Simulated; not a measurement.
# Structure of C

C in the orthorhombic space group Fmmm, a = 2.459 Å, b = 4.259 Å and c = 7.383 Å. Cell and atoms were relaxed with PBEsol.

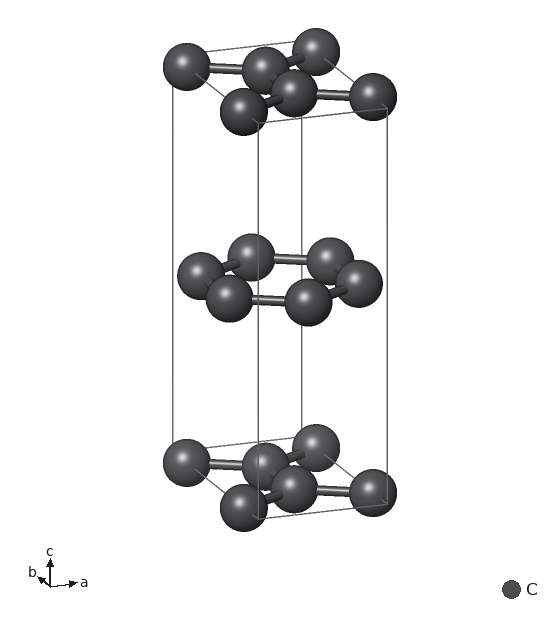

The picture shows more atoms than one cell owns: a corner is shared by eight cells, an edge by four and a face by two. That gives:

| element | place | drawn | share of each | atoms |
| --- | --- | --- | --- | --- |
| C | on an edge | 8 | 1/4 | 2 |
| C | on a face | 8 | 1/2 | 4 |
| C | inside | 2 | 1 | 2 |

So the cell holds 8 C.

Its volume is 77.31 Å³ and the atoms in it weigh 96.09 u, so the density is 96.09 × 1.6605 / 77.31 = 2.06 g/cm³.

The run says nothing on whether this crystal structure is the stable one.

The underlying crystal structure is not the ambient form of C, or its cell was measured under non-ambient conditions.

Run time: 46 s on 2 threads of Arm Neoverse V1, shared host (cell relaxation, PBEsol, C, 2 atoms, k-mesh 14×14×14, cutoff 420 eV).
